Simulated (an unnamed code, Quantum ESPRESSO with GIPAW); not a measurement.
# 17O assignment in BaAl2Si2O8

The values are calculated: DFT, PBEsol, plane-wave PAW (pslibrary 1.0.0 recipes), scalar-relativistic, GIPAW shieldings (Quantum ESPRESSO with GIPAW, a patched development version); field gradients by the unnamed code. Shieldings are without the macroscopic shape term, which is common to all sites.

```
CELL_PARAMETERS angstrom
5.41872 0.00000 0.00000
-2.70936 4.69275 0.00000
0.00000 0.00000 7.91866
ATOMIC_POSITIONS crystal
Ba 0.00000 0.00000 0.00000
Si 0.33333 0.66667 0.28375
Si 0.66667 0.33333 0.71625
Al 0.66667 0.33333 0.29644
Al 0.33333 0.66667 0.70356
O 0.66667 0.33333 0.51380
O 0.33333 0.66667 0.48620
O 0.49510 0.99021 0.20490
O 0.49510 0.50490 0.20490
O 0.00979 0.50490 0.20490
O 0.50490 0.00979 0.79510
O 0.50490 0.49510 0.79510
O 0.99021 0.49510 0.79510
```

The cell is a computed entry of the Materials Project; it need not be the form that is stable at ambient conditions. The coordinates shown are those after relaxation (atoms relaxed).

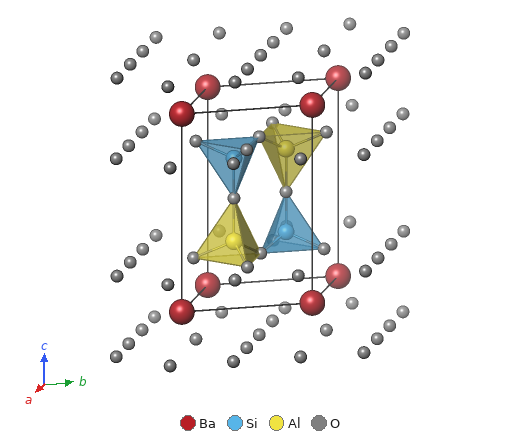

The structure (barium red, silicon blue, aluminium yellow, oxygen grey). Some periodic images of atoms are drawn too.

The O sites:

```csv
site,atom no.,atoms in cell,site symmetry,surroundings,bonds (Å)
O(1),6,2,3m,"bridging Al-O-Si, 180°",1.60 to 1.72
O(2),8,6,m,"bridging Al-O-Si, 133°; 4 neighbours",1.64 to 3.16
```

The lines, in order of position:

```csv
line,σ_iso (ppm),relative area,span (ppm),skew,|C_Q| (MHz),η_Q
A,205.6,1,64.2,1.00,4.88,0.00
B,184.7,3,27.4,0.41,3.26,0.04
```

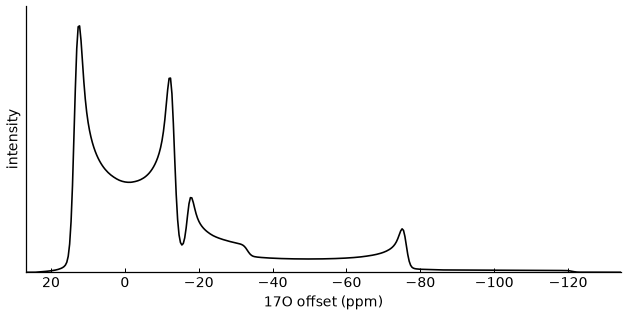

Simulated spectrum: 17O fast MAS, 9.4 T (54.3 MHz), central transition to second order, lines broadened by 1.9 ppm; the axis counts ppm from the isotropic position of the most shielded site, as −Δσ; rigid lattice, with dipolar and J couplings and satellite transitions left out. Most prominent maxima (ppm: height): 12.3: 1.00, -12.4: 0.79, -17.7: 0.30, -75.1: 0.18.

**Question.** Which site gives which line?

A: A is O(1) (bridging Al-O-Si, 180°); B is O(2) (bridging Al-O-Si, 133°; 4 neighbours). The areas settle A and B, whose multiplicities are unique. O(1) lies on an axis of order three or more, which demands η_Q = 0 and an axial or isotropic tensor.

Measured cost of this study's runs, whether or not they are used above (PBEsol, BaAl2Si2O8, 13 atoms), on shared hosts:

| program | run | k-mesh | cutoff | hardware | wall time |
| --- | --- | --- | --- | --- | --- |
| unnamed code | SCF and fields at the nuclei | 4×4×3 | 420 eV | 4 threads of Arm Neoverse V2 | 1.2 s |

Each time is that of one step. Some steps read the files of earlier runs, which need not all be listed here.

[Banner, clock, file and message-heading lines were taken out of the pw.x and gipaw.x logs.]

[Logs are printed without paths, hosts, clocks, repeated set-up lines and the standing remarks that a program may print on its own settings, such as how far it seeks lower states.]

[Hosts, paths, dates, database ids (printed as entryN), source tags and the programs' standing remarks are cut or masked in the printed files.]

[This study's Quantum ESPRESSO runs used a patched development version (8.0dev).]
